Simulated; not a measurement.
## Magnetic state of CrTe2 from several starts

A self-consistent run ends on one state, which hangs on the start. Several orders of CrTe2 are therefore started and their energies compared.

Program: an electronic-structure code. Level of theory: PBEsol with U = 3.5 eV on Cr d; plane-wave spin-polarised DFT, collinear, default PAW files, self-consistent single point. Results are calculated unless marked as measured.

## (1) The structure

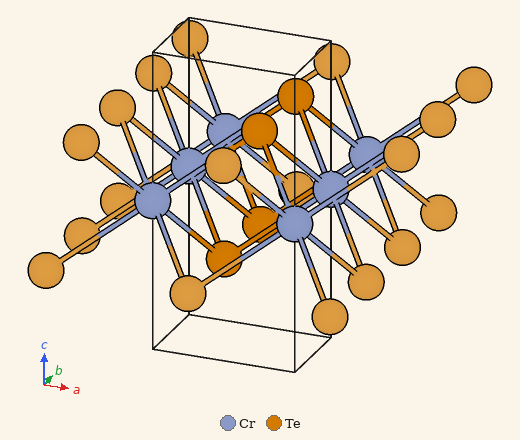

Start, viewed slightly off an axis; chromium light blue, tellurium orange. 1×2×1 cells are drawn. Some periodic images of atoms are drawn too.

## (2) Run 1 (ferro +)

A self-consistent run from these starting moments shows which magnetic state they lead to.

All moments start parallel, the simplest order.

input.yaml reads:

```yaml
crystal:
  lattice:
    - [3.8632595901, 0.0, 0.0]
    - [-1.9316297951, 3.3456809465, 0.0]
    - [0.0, 0.0, 6.1995532122]
  atoms:
    - { symbol: Cr, position: [0.0, 0.0, 0.5], spin: 3.0 }
    - { symbol: Te, position: [0.33333333, 0.66666667, 0.25212453] }
    - { symbol: Te, position: [0.66666667, 0.33333333, 0.74787547] }
magnetization:
  spin_polarized: true
kpoints:
  mp_grid: { grid: [10, 10, 6] }
hamiltonian:
  xc: pbesol
  hubbard: { sites: [{ species: Cr, l: d, u_eff: 3.5 }] }
scf:
  occupations: { method: fermi_dirac, width: 0.1 }
checkpoint:
  write: ground.run
  compress: false
  write_wavefunctions: false
  write_every: 100000
output:
  write_density: true
  write_potential: true
  elf: true
  volumetric_format: npy
```

Started as:

```
dft run input.yaml --threads 4 --pin off --max-ram 8192MiB --backend cpu --events-out ev --progress --plain --runs-dir out
```

Numbers of over 12 decimals in the logs are rounded to 6 here.

What it wrote:

```text
Cr: projections on atomic orbitals take those of the free atom [Ne] 3s2 3p6 3d5 4s1, of charge +0.00 (hamiltonian.pseudopotentials.projection_atoms); the dataset's partial waves leave at most 7.0e-7 of an orbital's norm unspanned inside its sphere
Te: projections on atomic orbitals take those of the free atom [Kr] 4d10 5s2 5p4, of charge +0.00 (hamiltonian.pseudopotentials.projection_atoms); the dataset's partial waves leave at most 7.8e-6 of an orbital's norm unspanned inside its sphere
Engine: dft, x86_64-unknown-linux-gnu
Pseudopotentials: kind: paw
Pseudopotential: Cr, paw, valence charge 14, recommended cutoff 420 eV (normal), Cr.paw
Pseudopotential: Te, paw, valence charge 16, recommended cutoff 420 eV (normal), Te.paw
Functional definition: PBEsol
  exchange = pbesol_x
  correlation = pbesol_c
Crystal: 3 atoms, lattice volume = 80.131 Å³
Basis set: ecut = 420 eV, 1557 PW (Γ)
Bands: 30, of which v1, the nominal top of the filled ones, is band 23 counted from 1 (22 counted from 0)
Symmetry: 12 space group operations
Space group: P-3m1 (ITA 164), of the structure as read, at distance tolerance 4.3e-5 Å
Magnetic group: BNS 164.85 (UNI 1315), of the structure as read, at distance tolerance 4.3e-5 Å
k-points: 72 of 600
Non-local potential: Cr, projectors of the file, l = 0: 3, l = 1: 2, l = 2: 3, l = 3: 1
Non-local potential: Te, projectors of the file, l = 0: 2, l = 1: 2, l = 2: 2, l = 3: 2
PAW form: soft (Blöchl's): semilocal exchange-correlation on the pseudo side does not see the compensation charge
PAW frozen core: Cr, regenerated for the run's functional, and the local potential with it (the file was generated under x = pbe(κ = 0.804, μ = 0.219515), c = pbe(β = 0.066725))
PAW frozen core: Te, regenerated for the run's functional, and the local potential with it (the file was generated under x = pbe(κ = 0.804, μ = 0.219515), c = pbe(β = 0.066725))
PAW one-centre angular grid: Cr, 590 points (default); XC on 64 Gauss nodes
PAW one-centre angular grid: Te, 590 points (default); XC on 64 Gauss nodes
Initial density: superposition of atomic densities (chi_scale 0.1, normalization cell)
Starting moments: Σ|m| = 3 μB on 1 of 3 sites
Initial wavefunctions: pseudopotential atomic-orbital guess
Functional: x = pbesol(κ = 0.804, μ = 0.123457), c = pbesol(β = 0.046)
SCF iter   1: F=—  HF=-17150.841399 eV  |F-HF|=—  |Δ(HF+E_count)|=         —  Δρ=7.04e-2 (↑7.04e-2 ↓3.24e-2)  dr2=9.01e0  dr2_m=5.24e-1  M=2.316 μB ∫|m|=3.474 μB  β_m=0.30  ethr=3.10e-3  ⟨swp⟩=6.2  Hψ=18184  notcnv=0
preconditioner: auto → Kerker (q_TF=auto, 2.487 Å⁻¹)  [metal: Δε(μ)=0.017 eV  Ē_g=8.614 eV  σ=0.100 eV  W_gap=0.04  n_scr=22 (ndim 8)  ℏωp=17.6 eV  f_vac=0.011  D(μ)=2.30/eV (n_scr^D=22)]
spin=Collinear: Kerker preconditioning applied to the charge; magnetization (m = ρ↑ − ρ↓) channel mixes plain (no charge-response kernel on spin).
SCF iter   2: F=—  HF=-17150.126949 eV  |F-HF|=—  |Δ(HF+E_count)|=   7.14e-1  Δρ=2.08e-2 (↑2.08e-2 ↓1.84e-2)  dr2=4.17e-1  dr2_m=2.11e-1  M=2.877 μB ∫|m|=4.108 μB  β_m=1.00  ethr=3.10e-3  ⟨swp⟩=3.0  Hψ=10078  notcnv=0  defer=177
SCF iter   3: F=—  HF=-17150.326449 eV  |F-HF|=—  |Δ(HF+E_count)|=   2.00e-1  Δρ=7.70e-3 (↑7.70e-3 ↓7.16e-3)  dr2=2.34e-1  dr2_m=5.01e-3  M=2.821 μB ∫|m|=4.340 μB  β_m=1.00  ethr=9.07e-4  ⟨swp⟩=2.2  Hψ=6481  notcnv=0  defer=177
SCF iter   4: F=—  HF=-17150.386881 eV  |F-HF|=—  |Δ(HF+E_count)|=   6.04e-2  Δρ=4.50e-3 (↑4.50e-3 ↓2.89e-3)  dr2=3.86e-2  dr2_m=1.04e-3  M=2.795 μB ∫|m|=4.401 μB  β_m=0.30  ethr=5.09e-4  ⟨swp⟩=2.2  Hψ=8240  notcnv=0  defer=177
Mixer restart at iter 4: flushing history
spin-set hold released at iteration 4 (site moments contracting): the magnetisation degrees of freedom join the quasi-Newton model from the next iteration; the mixer history was flushed
SCF iter   5: F=—  HF=-17150.435885 eV  |F-HF|=—  |Δ(HF+E_count)|=   4.90e-2  Δρ=2.82e-3 (↑2.82e-3 ↓1.31e-3)  dr2=2.76e-2  dr2_m=2.09e-3  M=2.824 μB ∫|m|=4.443 μB  β_m=0.50  ethr=8.39e-5  ⟨swp⟩=2.0  Hψ=8103  notcnv=0  defer=177
SCF iter   6: F=—  HF=-17150.480339 eV  |F-HF|=—  |Δ(HF+E_count)|=   4.45e-2  Δρ=1.93e-3 (↑1.93e-3 ↓9.01e-4)  dr2=1.56e-2  dr2_m=9.61e-4  M=2.830 μB ∫|m|=4.453 μB  β_m=0.75  ethr=6.00e-5  ⟨swp⟩=1.1  Hψ=4552  notcnv=0  defer=177
SCF iter   7: F=—  HF=-17150.496311 eV  |F-HF|=—  |Δ(HF+E_count)|=   1.60e-2  Δρ=6.44e-4 (↑6.44e-4 ↓4.12e-4)  dr2=1.95e-3  dr2_m=2.13e-5  M=2.833 μB ∫|m|=4.457 μB  β_m=0.88  ethr=3.40e-5  ⟨swp⟩=1.6  Hψ=4910  notcnv=0  defer=177
SCF iter   8: F=—  HF=-17150.496256 eV  |F-HF|=—  |Δ(HF+E_count)|=   5.43e-5  Δρ=1.72e-4 (↑1.72e-4 ↓1.37e-4)  dr2=2.66e-4  dr2_m=2.87e-6  M=2.835 μB ∫|m|=4.454 μB  β_m=0.90  ethr=4.23e-6  ⟨swp⟩=2.0  Hψ=5075  notcnv=0  defer=177
SCF iter   9: F=—  HF=-17150.496281 eV  |F-HF|=—  |Δ(HF+E_count)|=   2.42e-5  Δρ=3.40e-4 (↑3.40e-4 ↓1.46e-4)  dr2=2.97e-4  dr2_m=8.37e-6  M=2.836 μB ∫|m|=4.455 μB  β_m=0.95  ethr=5.78e-7  ⟨swp⟩=2.5  Hψ=6422  notcnv=0  defer=177
[...]
SCF 1 converged in 13 iterations: F = -17150.496259 eV  dr2 = 1.12e-8
  greatest PAW one-centre occupation: 1.000 electrons in one spin orbital (limit 2), on the Cr atom at site 0 (counted from 0), in its partial waves of l = 0
Symmetry: 4 space group operations
k-points: 172 of 600
Initial density: read from a saved state, or passed on in memory by an earlier SCF of this step, an earlier step, the calling program or the single point that the run made first
Starting moments: Σ|m| = 3 μB on 1 of 3 sites; this step starts from the density that it was given
[...]
preconditioner: auto → Kerker (q_TF=auto, 2.487 Å⁻¹)  [metal: Δε(μ)=0.011 eV  Ē_g=8.669 eV  σ=0.100 eV  W_gap=0.03  n_scr=22 (ndim 8)  ℏωp=17.6 eV  f_vac=0.019  D(μ)=1.37/eV (n_scr^D=2)]
spin=Collinear: Kerker preconditioning applied to the charge; magnetization (m = ρ↑ − ρ↓) channel mixes plain (no charge-response kernel on spin).
[...]
SCF iter   5: F=—  HF=-17150.496259 eV  |F-HF|=—  |Δ(HF+E_count)|=   1.76e-5  Δρ=2.78e-5 (↑2.78e-5 ↓1.89e-5)  dr2=4.20e-7  dr2_m=2.76e-7  M=2.835 μB ∫|m|=4.452 μB  ethr=1.49e-7  ⟨swp⟩=1.0  Hψ=22016  notcnv=0
SCF iter   6: F=-17150.496259 eV  HF=-17150.496259 eV  |F-HF|=2.51e-10  |Δ(HF+E_count)|=   5.21e-7  Δρ=1.68e-6 (↑1.68e-6 ↓1.45e-6)  dr2=1.56e-9  dr2_m=1.18e-9  M=2.835 μB ∫|m|=4.453 μB  ethr=2.17e-10  ⟨swp⟩=1.2  Hψ=27387  notcnv=0
SCF iter   7: F=-17150.496259 eV  HF=-17150.496259 eV  |F-HF|=2.98e-10  |Δ(HF+E_count)|=  7.28e-11  Δρ=1.69e-6 (↑1.69e-6 ↓1.45e-6)  dr2=1.52e-9  dr2_m=1.20e-9  M=2.835 μB ∫|m|=4.453 μB  ethr=3.38e-12  ⟨swp⟩=1.1  Hψ=39930  notcnv=0
SCF 2 converged in 7 iterations: F = -17150.496259 eV  dr2 = 1.52e-9
SCF iter   1: F=—  HF=-17149.906023 eV  |F-HF|=—  |Δ(HF+E_count)|=         —  Δρ=1.83e-2 (↑1.83e-2 ↓4.62e-4)  dr2=2.70e-1  dr2_m=6.21e-2  M=2.780 μB ∫|m|=4.159 μB  ethr=2.17e-6  ⟨swp⟩=1.1  Hψ=70825  notcnv=0
preconditioner: auto → Kerker (q_TF=auto, 2.487 Å⁻¹)  [metal: Δε(μ)=0.001 eV  Ē_g=8.669 eV  σ=0.100 eV  W_gap=0.00  n_scr=22 (ndim 8)  ℏωp=17.6 eV  f_vac=0.019  D(μ)=1.40/eV (n_scr^D=2)]
spin=Collinear: Kerker preconditioning applied to the charge; magnetization (m = ρ↑ − ρ↓) channel mixes plain (no charge-response kernel on spin).
SCF iter   2: F=—  HF=-17150.503097 eV  |F-HF|=—  |Δ(HF+E_count)|=         —  Δρ=3.51e-3 (↑3.51e-3 ↓2.11e-3)  dr2=5.50e-2  dr2_m=2.19e-3  M=2.846 μB ∫|m|=4.423 μB  ethr=2.17e-6  ⟨swp⟩=1.1  Hψ=47957  notcnv=0
SCF iter   3: F=—  HF=-17150.496397 eV  |F-HF|=—  |Δ(HF+E_count)|=   6.70e-3  Δρ=1.32e-3 (↑1.32e-3 ↓2.44e-4)  dr2=2.93e-3  dr2_m=2.93e-4  M=2.839 μB ∫|m|=4.443 μB  ethr=2.17e-6  ⟨swp⟩=1.0  Hψ=30348  notcnv=0
SCF iter   4: F=—  HF=-17150.496276 eV  |F-HF|=—  |Δ(HF+E_count)|=   1.20e-4  Δρ=1.69e-4 (↑1.69e-4 ↓1.20e-4)  dr2=6.84e-5  dr2_m=1.37e-6  M=2.834 μB ∫|m|=4.449 μB  ethr=2.17e-6  ⟨swp⟩=1.0  Hψ=22896  notcnv=0
SCF iter   5: F=—  HF=-17150.496259 eV  |F-HF|=—  |Δ(HF+E_count)|=   1.75e-5  Δρ=2.68e-5 (↑2.68e-5 ↓1.87e-5)  dr2=3.99e-7  dr2_m=2.62e-7  M=2.835 μB ∫|m|=4.452 μB  ethr=1.49e-7  ⟨swp⟩=1.0  Hψ=22016  notcnv=0
SCF iter   6: F=-17150.496259 eV  HF=-17150.496259 eV  |F-HF|=5.20e-10  |Δ(HF+E_count)|=   4.96e-7  Δρ=1.61e-6 (↑1.61e-6 ↓1.42e-6)  dr2=1.35e-9  dr2_m=1.16e-9  M=2.835 μB ∫|m|=4.453 μB  ethr=2.17e-10  ⟨swp⟩=1.1  Hψ=27342  notcnv=0
SCF iter   7: F=-17150.496259 eV  HF=-17150.496259 eV  |F-HF|=5.46e-10  |Δ(HF+E_count)|=  8.00e-11  Δρ=1.62e-6 (↑1.62e-6 ↓1.42e-6)  dr2=1.32e-9  dr2_m=1.17e-9  M=2.835 μB ∫|m|=4.453 μB  ethr=2.92e-12  ⟨swp⟩=1.1  Hψ=39894  notcnv=0
SCF 3 converged in 7 iterations: F = -17150.496259 eV  dr2 = 1.32e-9
an SCF from another whole filling of 1 corrected shell (1 electron), with 8 of the crystal's symmetry operations given up (172 k-points in place of 72), reached no lower state that the run goes on to. This is no proof of a minimum. Whole fillings of corrected shells: 2 of 2 tried, 0 with no close
SCF converged after 13 iterations
Magnetization: 2.8348 μB (24.4174 up, 21.5826 down)
Absolute magnetization: 4.4576 μB (∫|ρ↑−ρ↓|, with the PAW one-centre terms)
Spin contamination: 0.5537 ħ² per cell (⟨S²⟩ above its minimum at these occupations)
Per-site moments (μB) at R_I (Å): [(3.341317, 1.117291), (-0.240146, 1.117291), (-0.240146, 1.117291)]
Free energy (F): -17150.496259 eV
Harris-Foulkes:  -17150.496259 eV  (|F-HF|=2.50e-9)
Internal energy: -17150.451182 eV  (E = F + TS)
E sigma→0 (E₀):  -17150.473721 eV
Entropy (-TS):   -0.045077 eV (-15.026 meV/atom)
Fermi energy:    9.467582 eV
--- Per-component energies (eV) ---
  E_band       = -755.318861
  E_kinetic    = 704.362354
  E_local      = -4518.394084  (includes V_loc(G=0)·N_el)
  E_nonlocal   = -529.683825
  E_hartree    = 2491.757887
  E_xc         = -383.971654
  E_vxc        = -384.049928  (∫ρ·V_xc dr)
  E_hubbard    = 1.768098  (on-site DFT+U / exact-exchange correction)
  E_vhub       = -5.126831  (the Hubbard potential's part of the band-sum identity)
  E_paw        = -10341.288442  (= ΣΔE_a)
  E_vpaw       = -1005.941205  (= ΣTr[D̂ρ^β])
  E_aug_tail   = -0.000050  (compensation charges beyond the density's cutoff)
  E_ewald      = -4575.911095
  E_core_change = 0.909630  (= ΣΔE_core)
  E_smearing   = -0.045077  (= −TS)
  E_closure    = 0.000000  (closes the sum)
  Σ components = -17150.496259   (vs F -17150.496259, Δ=0.00e0)
--- Band table (eV; the first three rows and the last of 144) ---
  k-point 0 ↑: bands = [... 19 lower, 7.2147, 7.2147, 7.4653, 10.6639, 10.6639, 11.0134, 11.9026, 11.9026, ... 3 higher]
  k-point 1 ↑: bands = [... 19 lower, 7.2141, 7.2141, 7.4941, 10.4483, 10.5865, 10.5865, 12.0085, 12.0085, ... 3 higher]
  k-point 2 ↑: bands = [... 19 lower, 7.2128, 7.2128, 7.6187, 9.3452, 10.4557, 10.4557, 12.2010, 12.2010, ... 3 higher]
  k-point 71 ↓: bands = [... 19 lower, 6.8283, 8.8798, 8.9026, 13.0916, 13.2943, 13.4727, 13.5918, 13.8969, ... 3 higher]
Occupation matrices written to <dir>
```

It took 2.7 min on 4 threads of Intel Xeon at 2.70GHz, shared host; peak memory 2.1 GiB; 9.4 min of CPU time.

Site moment by atom:

| atom | site moment (μB) |
| --- | --- |
| Cr1 | 3.34 |
| Te2 | -0.24 |
| Te3 | -0.24 |

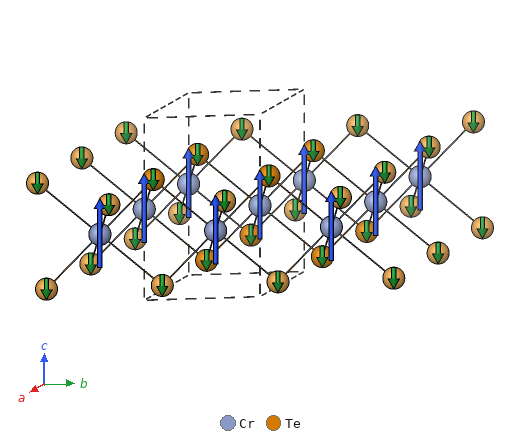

Site moment as arrows, the longest 3.34 μB. Up and down stand for the sign. Arrows give size and sign along the axis of quantisation, drawn up and down the page. Each arrow also spans its atom, so small moments look longer than they are. The two directions have two colours. 2×2×1 cells are drawn. Some periodic images of atoms are drawn too.

The run ends ferromagnetic, with moments up to 3.34 μB.

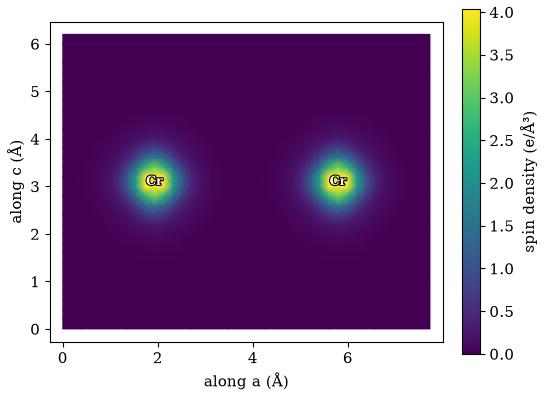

Spin density in the ac plane at fractional y = 0.000, with atoms of Cr within 0.2 Å of it. The map starts off the cell's origin, so that atoms lie inside it.

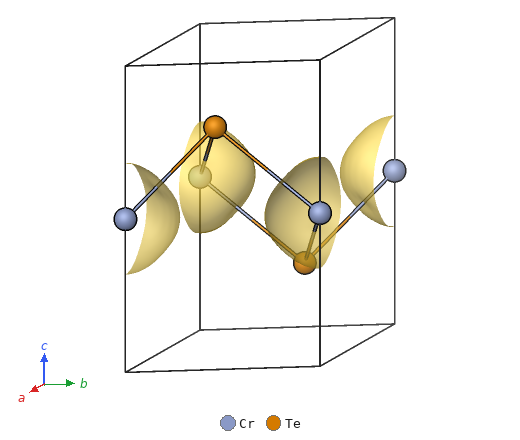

Surface of spin density = 0.12 e/Å³, which holds about 70 % of the integral of its size.

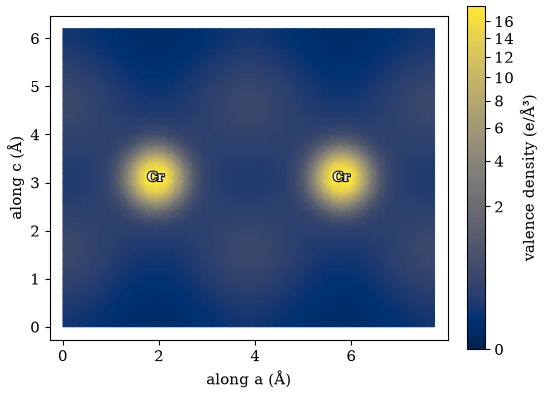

Valence density in the ac plane at fractional y = 0.000, with atoms of Cr within 0.2 Å of it. It is the smooth field of the valence electrons, not physical close to the nuclei. The map starts off the cell's origin, so that atoms lie inside it. The colour scale is stretched toward low values.

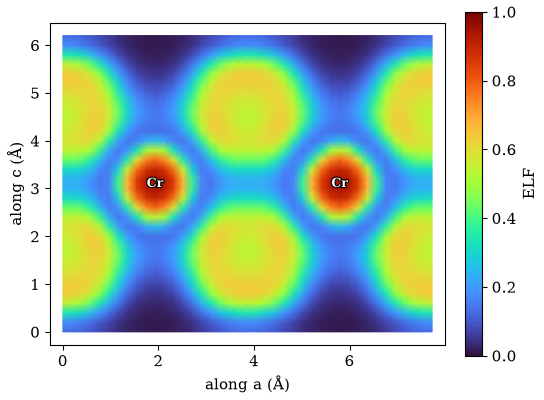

ELF in the ac plane at fractional y = 0.000, with atoms of Cr within 0.2 Å of it. It is the smooth field of the valence electrons, not physical close to the nuclei. The map starts off the cell's origin, so that atoms lie inside it.

## (3) Run 2 (antiferro q=(0,1/2,1/2) +−)

Wavevectors q are in fractions of the reciprocal vectors of the first cell as typed.

Now an order with opposed moments, at the same cutoff and smearing.

The shells start from the occupation matrices of the lowest run so far, in the hope that the orders share one orbital state.

This order needs a doubled cell of 6 atoms.

input.yaml reads:

```yaml
crystal:
  lattice:
    - [3.8632595901, 0.0, 0.0]
    - [-3.8632595902, 6.691361893, 0.0]
    - [-1.9316297951, 3.3456809465, 6.1995532122]
  atoms:
    - { symbol: Cr, position: [0.0, 0.75, 0.5], spin: 3.0 }
    - { symbol: Cr, position: [0.0, 0.25, 0.5], spin: -3.0 }
    - { symbol: Te, position: [0.33333333, 0.20727107, 0.25212453] }
    - { symbol: Te, position: [0.33333333, 0.70727107, 0.25212453] }
    - { symbol: Te, position: [0.66666667, 0.79272893, 0.74787547] }
    - { symbol: Te, position: [0.66666667, 0.29272893, 0.74787547] }
magnetization:
  spin_polarized: true
kpoints:
  mp_grid: { grid: [10, 5, 10] }
hamiltonian:
  xc: pbesol
  hubbard:
    occupation_matrices:
      a0_more:
        matrix:
          - [0.9765, 0.0, 0.0, 0.0, 0.0]
          - [0.0, 0.7771, 0.0, 0.0, 0.132]
          - [0.0, 0.0, 0.7771, 0.132, 0.0]
          - [0.0, 0.0, 0.132, 0.8906, 0.0]
          - [0.0, 0.132, 0.0, 0.0, 0.8906]
      a0_less:
        matrix:
          - [0.0527, 0.0, 0.0, 0.0, 0.0]
          - [0.0, 0.1771, 0.0, 0.0, -0.0874]
          - [0.0, 0.0, 0.1771, -0.0874, 0.0]
          - [0.0, 0.0, -0.0874, 0.1158, 0.0]
          - [0.0, -0.0874, 0.0, 0.0, 0.1158]
    sites:
      - { site: 0, l: d, u_eff: 3.5, starting_ns: [{ spin: up, occupation_matrix: a0_more }, { spin: down, occupation_matrix: a0_less }] }
      - { site: 1, l: d, u_eff: 3.5, starting_ns: [{ spin: up, occupation_matrix: a0_less }, { spin: down, occupation_matrix: a0_more }] }
scf:
  occupations: { method: fermi_dirac, width: 0.1 }
  lower_state_search: "off"
checkpoint:
  write: ground.run
  compress: false
  write_wavefunctions: false
  write_every: 100000
```

What it wrote:

```text
[...]
Crystal: 6 atoms, lattice volume = 160.261 Å³
Basis set: ecut = 420 eV, 3105 PW (Γ)
Bands: 59, of which v1, the nominal top of the filled ones, is band 46 counted from 1 (45 counted from 0)
Symmetry: 4 space group operations
[...]
k-points: 141 of 500
[...]
Starting moments: Σ|m| = 6 μB on 2 of 6 sites
Starting magnetic order: antiferromagnet; a translation exchanges its spin sublattices: spin-degenerate at every k-point
[...]
SCF iter   1: F=—  HF=-34302.041838 eV  |F-HF|=—  |Δ(HF+E_count)|=         —  Δρ=5.08e-2 (↑5.08e-2 ↓5.08e-2)  dr2=1.54e1  dr2_m=8.44e-1  M=0.000 μB ∫|m|=6.553 μB  β_m=1.00  ethr=3.10e-3  ⟨swp⟩=6.0  Hψ=31299  notcnv=0  defer=194
[...]
SCF iter  13: F=-34300.813158 eV  HF=-34300.813158 eV  |F-HF|=1.00e-9  |Δ(HF+E_count)|=   6.81e-8  Δρ=1.21e-6 (↑1.21e-6 ↓1.21e-6)  dr2=1.15e-8  dr2_m=1.11e-10  M=0.000 μB ∫|m|=8.097 μB  ethr=1.09e-10  ⟨swp⟩=2.7  Hψ=15720  notcnv=0
SCF 1 converged in 13 iterations: F = -34300.813158 eV  dr2 = 1.15e-8
[...]
SCF converged after 13 iterations
Magnetization: 0.0000 μB (46.0000 up, 46.0000 down)
Absolute magnetization: 8.1160 μB (∫|ρ↑−ρ↓|, with the PAW one-centre terms)
[...]
Per-site moments (μB) at R_I (Å): [(3.302572, 1.117291), (-3.302572, 1.117291), (0.056825, 1.117291), (-0.056825, 1.117291), (-0.056825, 1.117291), (0.056825, 1.117291)]
Free energy (F): -34300.813158 eV
[...]
Internal energy: -34300.715597 eV  (E = F + TS)
E sigma→0 (E₀):  -34300.764378 eV
Entropy (-TS):   -0.097561 eV (-16.260 meV/atom)
Fermi energy:    9.495173 eV
[...]
--- Specified on-site occupations, and those of the state reported ---
  electrons in the specified blocks: 9.9008 specified, 9.8808 found
  site 0 (l=d) ↑: largest change of an orbital's occupation 0.0327; electrons 4.3119 specified, 4.2896 found; spectral distance 0.0318
  site 1 (l=d) ↓: largest change of an orbital's occupation 0.0327; electrons 4.3119 specified, 4.2896 found; spectral distance 0.0318
[...]
Occupation matrices written to <dir>
```

Elapsed: 40 s, on 4 threads; peak memory 2.1 GiB.

Site moment by atom:

| atom | site moment (μB) |
| --- | --- |
| Cr1 | 3.30 |
| Cr2 | -3.30 |
| Te3 | 0.06 |
| Te4 | -0.06 |
| Te5 | -0.06 |
| Te6 | 0.06 |

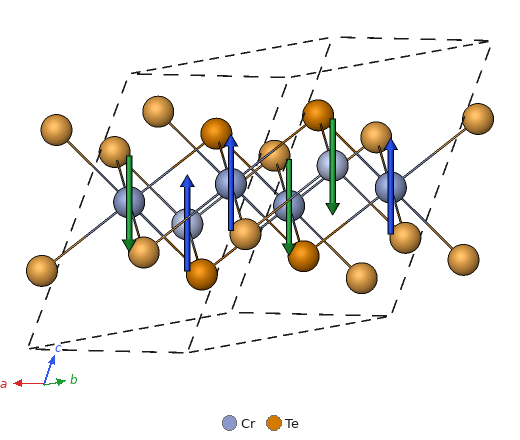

Site moment as arrows, the longest 3.30 μB. Up and down stand for the sign. Arrows give size and sign along the axis of quantisation, drawn up and down the page. The two directions have two colours. Some periodic images of atoms are drawn too.

The run ends antiferromagnetic, with moments up to 3.30 μB, 29.9 meV an atom above the first run in free energy.

[end of part 1 of 2]

[Logs and program files are shortened in this print: banners, set-up blocks, solver, clock and traceback lines can be left out without a mark of their own.]

[Logs are printed without paths, hosts, clocks, repeated set-up lines and the standing remarks that a program may print on its own settings, such as how far it seeks lower states.]

[Hosts, paths, dates, database ids (printed as entryN), source tags and the programs' standing remarks are cut or masked in the printed files.]

[Where a cell is said to come from a database of computed structures, the database is the Materials Project.]
